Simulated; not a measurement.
# AlSiH5 (singlet): wave-function methods side by side at distance Al1–H4 along a hydrogen transfer = 2.046 Å, cc-pVDZ, part 2 of 2

Gaussian basis; cc-pVDZ, core rule «outside noble gas», up to 10 orbitals frozen. The steps go on from the part before.

## (8) CCSDT(Q) on UHF

in.yaml reads:

```yaml
crystal:
  periodic: [false, false, false]
  atoms:
    - {symbol: Al, position_ang: [-1.946808, 0.029322, 0.000000]}
    - {symbol: H, position_ang: [-2.739731, 1.402706, 0.000000]}
    - {symbol: H, position_ang: [-2.739732, -1.344062, 0.000000]}
    - {symbol: H, position_ang: [0.099192, 0.029322, 0.000000]}
    - {symbol: Si, position_ang: [1.884192, 0.029322, 0.000000]}
    - {symbol: H, position_ang: [2.496372, -0.844962, 1.090012]}
    - {symbol: H, position_ang: [2.496372, -0.844962, -1.090012]}
basis:
  gaussian: {orbitals: cc-pVDZ}
magnetization: {spin_polarized: true, initial_magnetization: 0}
correlation: {method: ccsdt_q, electrons: outside_noble_gas}
```

The run is started by

```sh
dft run in.yaml --threads 1 --pin off --events-out ev --progress --plain --max-ram 2393MiB
```

What it wrote, cut to the lines that bear on the results:

```text
Functional definition: HF
  name "HF"
  cite "Fock, Z. Phys. 61, 126 (1930) doi:10.1007/BF01340294"
  parent pbe
[...]
1161 factors; integrals over basis functions are off by at most 2.2e-7 eV
[...]
mean field -14520.56105247 eV, -533.6207762886 hartree, gradient 1.8e-6 eV, S^2 0.635717; 10 other end points of the search recorded, 0 dependent functions left out
determinant -14520.56105247 eV, -533.6207762886 hartree, with singles and doubles -14526.51078131 eV, -533.8394247905 hartree
determinant -14519.09465966 eV, -533.5668873465 hartree, with singles and doubles -14524.80176433 eV, -533.7766195747 hartree
determinant -14518.97731238 eV, -533.5625749136 hartree, with singles and doubles -14525.13698795 eV, -533.7889388157 hartree
determinant -14520.34291375 eV, -533.6127598382 hartree, with singles and doubles -14526.59916048 eV, -533.8426726651 hartree
10 core orbitals not correlated: weight in the atoms' cores, before any rotation towards them, 1.000 or more for the frozen orbitals, at most 0.000 for the correlated occupied ones
reference -14520.56105247 eV, -533.6207762886 hartree; 6, 6 occupied and 45, 45 virtual orbitals, 1161 factors
second order -4.48897113 eV of doubles, -0.00000000 eV of singles
cycle   1  -5.42110639 eV  change   -9.3e-1 eV  update   9.2e-2
[...]
cycle  26  -6.25255279 eV  change   -3.0e-7 eV  update   2.0e-7
perturbative correction -0.01564959 eV, -0.0005751116 hartree
Total energy: -14526.82925485 eV, -533.8511284771 hartree
```

Wall time 41 s (1 thread of AMD EPYC 9R45, shared host); peak memory 0.73 GiB.

From the report: ⟨S²⟩ of the determinant 0.636 (pure singlet: 0.00); correlation -6.2682 eV; T1 0.100; largest double amplitude 0.25. The determinant is far from a pure spin state, so its energy mixes those of several spin states (harmless only where they are near-degenerate, as at dissociation).

## (9) CASSCF and MRCISD+Q, 2 electrons in 2 orbitals

in.yaml: that of step 8 with these lines changed.

```diff
@@ -12,3 +12,2 @@
   gaussian: {orbitals: cc-pVDZ}
-magnetization: {spin_polarized: true, initial_magnetization: 0}
-correlation: {method: ccsdt_q, electrons: outside_noble_gas}
+correlation: {method: fic_mrcisd_q, electrons: outside_noble_gas, active_space: {window: {electrons: 2, orbitals: 2}}}
```

Launched as before.

What it wrote, cut to the lines that bear on the results:

```text
Functional definition: HF
  name "HF"
  cite "Fock, Z. Phys. 61, 126 (1930) doi:10.1007/BF01340294"
  parent pbe
[...]
579 factors; integrals over basis functions are off by at most 1.5e-3 eV
[...]
mean field -14520.34285909 eV, -533.6127578296 hartree, gradient 2.2e-6 eV, S^2 0.000000; 1 other end points of the search recorded, 0 dependent functions left out; unrestricted orbitals would lower it
reference -14520.34285909 eV, -533.6127578296 hartree; 16, 16 occupied and 45, 45 virtual orbitals, 579 factors
state -14520.86648187 eV, -533.6320006121 hartree
contracted CI cycle   1: correlation 0.00000000 eV, 0.0000000000 hartree, residual 1.71e1 eV
contracted CI cycle   2: correlation -5.14499569 eV, -0.1890751041 hartree, residual 2.52e0 eV
contracted CI cycle   3: correlation -5.28251615 eV, -0.1941288879 hartree, residual 6.50e-1 eV
contracted CI cycle   4: correlation -5.29197425 eV, -0.1944764668 hartree, residual 1.87e-1 eV
contracted CI cycle   5: correlation -5.29282283 eV, -0.1945076514 hartree, residual 6.26e-2 eV
contracted CI cycle   6: correlation -5.29291146 eV, -0.1945109084 hartree, residual 1.97e-2 eV
contracted CI cycle   7: correlation -5.29292082 eV, -0.1945112523 hartree, residual 6.25e-3 eV
contracted CI cycle   8: correlation -5.29292171 eV, -0.1945112852 hartree, residual 1.89e-3 eV
contracted CI cycle   9: correlation -5.29292179 eV, -0.1945112882 hartree, residual 6.28e-4 eV
state -14520.86648187 eV, -533.6320006121 hartree; corrected -14526.78680838 eV, -533.8495685982 hartree
Total energy: -14526.78680838 eV, -533.8495685982 hartree
```

Wall time 1.1 s (1 thread of AMD EPYC 9R45, shared host).

From the report: 4 determinants; active occupations 1.87, 0.13.

## (10) CASSCF and NEVPT2, 2 electrons in 2 orbitals

in.yaml: that of step 9 with these lines changed.

```diff
@@ -12,2 +12,2 @@
   gaussian: {orbitals: cc-pVDZ}
-correlation: {method: fic_mrcisd_q, electrons: outside_noble_gas, active_space: {window: {electrons: 2, orbitals: 2}}}
+correlation: {method: sc_nevpt2, electrons: outside_noble_gas, active_space: {window: {electrons: 2, orbitals: 2}}}
```

The command is unchanged.

What it wrote:

```text
Functional definition: HF
  name "HF"
  cite "Fock, Z. Phys. 61, 126 (1930) doi:10.1007/BF01340294"
  parent pbe
  exchange = exact_x
  correlation = 0
579 factors; integrals over basis functions are off by at most 1.5e-3 eV
mean field evaluation 1: about -14519.0882 eV, gradient 1.3e1 eV
mean field evaluation 2: about -14519.0902 eV, gradient 1.3e1 eV
mean field evaluation 4: about -14520.3261 eV, gradient 1.3e0 eV
mean field evaluation 8: about -14520.3429 eV, gradient 1.8e-3 eV
mean field evaluation 16: about -14520.3428 eV, gradient 1.1e-1 eV
mean field -14520.34285909 eV, -533.6127578296 hartree, gradient 2.2e-6 eV, S^2 0.000000; 1 other end points of the search recorded, 0 dependent functions left out; unrestricted orbitals would lower it
reference -14520.34285909 eV, -533.6127578296 hartree; 16, 16 occupied and 45, 45 virtual orbitals, 579 factors
state -14520.86648187 eV, -533.6320006121 hartree
state -14520.86648187 eV, -533.6320006121 hartree; corrected -14525.40241873 eV, -533.7986932170 hartree
Total energy: -14525.40241873 eV, -533.7986932170 hartree
```

Run time: 0.93 s. Hardware: 1 thread of AMD EPYC 9R45, shared host.

From the report: 4 determinants; active occupations 1.87, 0.13.

## (11) CASSCF and MRCISD+Q, 8 electrons in 8 orbitals

in.yaml: that of step 10 with these lines changed.

```diff
@@ -12,2 +12,2 @@
   gaussian: {orbitals: cc-pVDZ}
-correlation: {method: sc_nevpt2, electrons: outside_noble_gas, active_space: {window: {electrons: 2, orbitals: 2}}}
+correlation: {method: fic_mrcisd_q, electrons: outside_noble_gas, active_space: {window: {electrons: 8, orbitals: 8}}}
```

Launched as before.

What it wrote, cut to the lines that bear on the results:

```text
Functional definition: HF
  name "HF"
  cite "Fock, Z. Phys. 61, 126 (1930) doi:10.1007/BF01340294"
  parent pbe
[...]
579 factors; integrals over basis functions are off by at most 1.5e-3 eV
[...]
mean field -14520.34285909 eV, -533.6127578296 hartree, gradient 2.2e-6 eV, S^2 0.000000; 1 other end points of the search recorded, 0 dependent functions left out; unrestricted orbitals would lower it
reference -14520.34285909 eV, -533.6127578296 hartree; 16, 16 occupied and 45, 45 virtual orbitals, 579 factors
state -14522.24235558 eV, -533.6825630382 hartree
contracted CI cycle   1: correlation 0.00000000 eV, 0.0000000000 hartree, residual 1.52e1 eV
contracted CI cycle   2: correlation -4.00604551 eV, -0.1472194572 hartree, residual 2.87e0 eV
contracted CI cycle   3: correlation -4.15583269 eV, -0.1527240344 hartree, residual 7.04e-1 eV
contracted CI cycle   4: correlation -4.16525130 eV, -0.1530701619 hartree, residual 1.93e-1 eV
contracted CI cycle   5: correlation -4.16599274 eV, -0.1530974095 hartree, residual 6.36e-2 eV
contracted CI cycle   6: correlation -4.16608118 eV, -0.1531006595 hartree, residual 2.41e-2 eV
contracted CI cycle   7: correlation -4.16609401 eV, -0.1531011309 hartree, residual 8.79e-3 eV
contracted CI cycle   8: correlation -4.16609546 eV, -0.1531011843 hartree, residual 2.80e-3 eV
contracted CI cycle   9: correlation -4.16609560 eV, -0.1531011893 hartree, residual 9.98e-4 eV
state -14522.24235558 eV, -533.6825630382 hartree; corrected -14526.79359176 eV, -533.8498178829 hartree
Total energy: -14526.79359176 eV, -533.8498178829 hartree
```

Wall time 5.5 s (1 thread of AMD EPYC 9R45, shared host).

From the report: 2,500 determinants; active occupations 1.98, 1.97, 1.97, 1.86, 0.14, 0.03, 0.03, 0.02.

## (12) CASSCF and NEVPT2, 8 electrons in 8 orbitals

in.yaml: that of step 11 with these lines changed.

```diff
@@ -12,2 +12,2 @@
   gaussian: {orbitals: cc-pVDZ}
-correlation: {method: fic_mrcisd_q, electrons: outside_noble_gas, active_space: {window: {electrons: 8, orbitals: 8}}}
+correlation: {method: sc_nevpt2, electrons: outside_noble_gas, active_space: {window: {electrons: 8, orbitals: 8}}}
```

The command is unchanged.

What it wrote:

```text
Functional definition: HF
  name "HF"
  cite "Fock, Z. Phys. 61, 126 (1930) doi:10.1007/BF01340294"
  parent pbe
  exchange = exact_x
  correlation = 0
579 factors; integrals over basis functions are off by at most 1.5e-3 eV
mean field evaluation 1: about -14519.0882 eV, gradient 1.3e1 eV
mean field evaluation 2: about -14519.0902 eV, gradient 1.3e1 eV
mean field evaluation 4: about -14520.3261 eV, gradient 1.3e0 eV
mean field evaluation 8: about -14520.3429 eV, gradient 1.8e-3 eV
mean field evaluation 16: about -14520.3428 eV, gradient 1.1e-1 eV
mean field -14520.34285909 eV, -533.6127578296 hartree, gradient 2.2e-6 eV, S^2 0.000000; 1 other end points of the search recorded, 0 dependent functions left out; unrestricted orbitals would lower it
reference -14520.34285909 eV, -533.6127578296 hartree; 16, 16 occupied and 45, 45 virtual orbitals, 579 factors
state -14522.24235558 eV, -533.6825630382 hartree
state -14522.24235558 eV, -533.6825630382 hartree; corrected -14525.50479716 eV, -533.8024555549 hartree
Total energy: -14525.50479716 eV, -533.8024555549 hartree
```

Wall time 4.1 s (1 thread of AMD EPYC 9R45, shared host).

From the report: 2,500 determinants; active occupations 1.98, 1.97, 1.97, 1.86, 0.14, 0.03, 0.03, 0.02.

## (13) All levels against the top one

The yardstick is RCCSDT(Q), where the cluster series has nearly closed. Rows without a time come out of other runs: HF, MP2 and CCSD of CCSD(T), CCSDT of CCSDT(Q), CASSCF and MRCISD of the multireference runs.

| method | energy from the lowest RHF (meV) | from RCCSDT(Q) (meV) | time |
| --- | --- | --- | --- |
| RHF | 0.0 | +6487.2 |  |
| UHF | -218.1 | +6269.1 |  |
| RMP2 | -4879.5 | +1607.7 |  |
| UMP2 | -4707.0 | +1780.2 |  |
| CISD | -5621.7 | +865.5 | 1.1 s |
| RCCSD | -6256.9 | +230.3 |  |
| UCCSD | -6207.9 | +279.3 |  |
| RCCSD(T) | -6429.3 | +57.9 | 0.63 s |
| UCCSD(T) | -6384.9 | +102.3 | 3.7 s |
| BCCD(T) | -6429.4 | +57.8 | 0.75 s |
| RCCSDT | -6476.4 | +10.8 |  |
| UCCSDT | -6470.7 | +16.5 |  |
| RCCSDT(Q) | -6487.2 | 0 | 9.5 s |
| UCCSDT(Q) | -6486.4 | +0.8 | 41 s |
| CASSCF pair | -523.6 | +5963.6 |  |
| NEVPT2 pair | -5059.6 | +1427.6 | 0.93 s |
| MRCISD pair | -5816.5 | +670.7 |  |
| MRCISD+Q pair | -6443.9 | +43.3 | 1.1 s |
| CASSCF frontier | -1899.5 | +4587.7 |  |
| NEVPT2 frontier | -5161.9 | +1325.3 | 4.1 s |
| MRCISD frontier | -6065.6 | +421.6 |  |
| MRCISD+Q frontier | -6450.7 | +36.5 | 5.5 s |

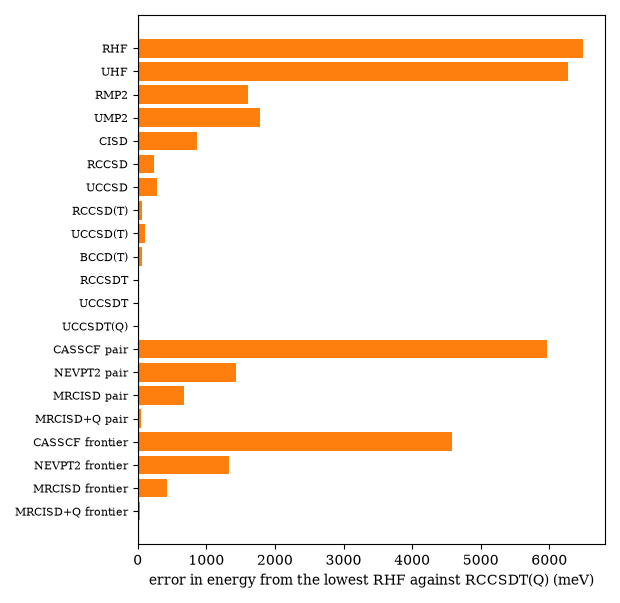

Error of each method against RCCSDT(Q).

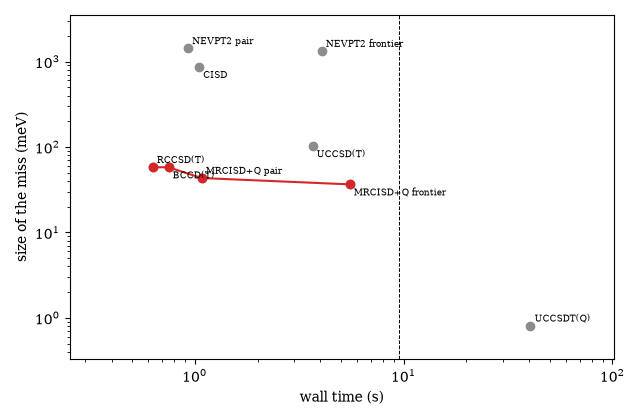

Miss against cost. Red marks the levels that no quicker level drawn beats (of those quicker than the yardstick), and the dashed line is the time of RCCSDT(Q). Times are from a shared host.

## (14) Results

The summary covers parts 1 to 2.

| quantity | value |
| --- | --- |
| RCCSDT(Q) below the RHF energy | -6.4872 eV |
| RMP2 from RCCSDT(Q) | +1607.7 meV |
| UMP2 from RCCSDT(Q) | +1780.2 meV |
| RCCSD from RCCSDT(Q) | +230.3 meV |
| RCCSD(T) from RCCSDT(Q) | +57.9 meV |
| UCCSD(T) from RCCSDT(Q) | +102.3 meV |
| UCCSDT(Q) from RCCSDT(Q) | +0.8 meV |
| NEVPT2 pair from RCCSDT(Q) | +1427.6 meV |
| MRCISD+Q pair from RCCSDT(Q) | +43.3 meV |
| NEVPT2 frontier from RCCSDT(Q) | +1325.3 meV |
| levels within 1 kcal/mol (43 meV) | RCCSDT, UCCSDT, UCCSDT(Q), MRCISD+Q pair, MRCISD+Q frontier |
| T1 diagnostic | 0.023 |

**Reading.** RCCSD(T) misses by +57.9 meV, 0.9 % of the correlation energy. CCSD(T) misses by +57.9 meV on the restricted determinant and by +102.3 meV on the unrestricted one; the two need not hold the same state or core. Of the multireference levels listed MRCISD+Q frontier comes nearest in total energy (+36.5 meV), which doesn't show that its space is the better one. These misses are within one basis, not against nature.

MRCISD+Q frontier reaches 36.5 meV from the reference in 5.5 s, where RCCSDT(Q) took 9.5 s; the quickest level in the cost chart, RCCSD(T), takes 0.63 s and misses by 57.9 meV.
